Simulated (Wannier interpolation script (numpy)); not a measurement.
# RhPt: spin Hall effect against filling

RhPt in the trigonal space group R3̄m; a = 2.741 Å and c = 13.429 Å. The run is a PBEsol calculation with spin–orbit coupling in the unnamed code; Wannier functions (5 × 5 × 5 k-points) carry it to the 55 × 55 × 55 points of the sum, with Fermi occupations at 300 K. The component σ^z_xy gives the flow along x of spin along z when the field points along y; the unit is (ħ/e) S/cm, and numbers given in ħ/2e are twice as large. Here x lies along a and z along c.

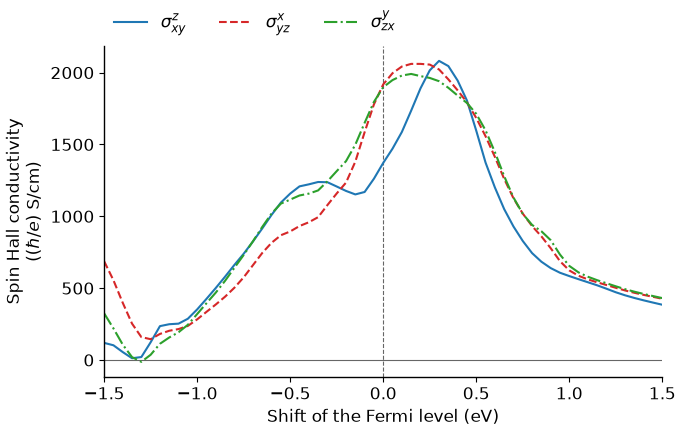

At the Fermi level the component σ^z_xy is 1370 (ħ/e) S/cm. It is sensitive to the filling: within 0.1 eV to either side it ranges from 1170 to 1590 (ħ/e) S/cm. σ^z_xy keeps its sign over the range shown. σ^z_xy lies farthest from zero at +0.30 eV, with 2080 (ħ/e) S/cm. Other potentials or Wannier functions can move such values by a tenth or more. The other components shown are σ^x_yz = 1920 and σ^y_zx = 1900 (ħ/e) S/cm at the Fermi level, so the response depends on how spin and current lie to the crystal axes. Moving along the axis means filling or emptying the same bands, so it only hints at what an alloy would do. Impurity scattering (skew scattering, side jump) isn't included. The structure is taken as given: this run doesn't tell whether it is the form that the compound takes at room conditions.

The run (Wannier interpolation script, sums over meshes up to 55×55×55, PBEsol, spin-orbit, PtRh, 2 atoms, k-mesh 5×5×5, cutoff 420 eV) took 41 s on 4 threads of Intel Xeon Platinum 8488C (Sapphire Rapids), shared host. The earlier runs whose files it reads are not counted.
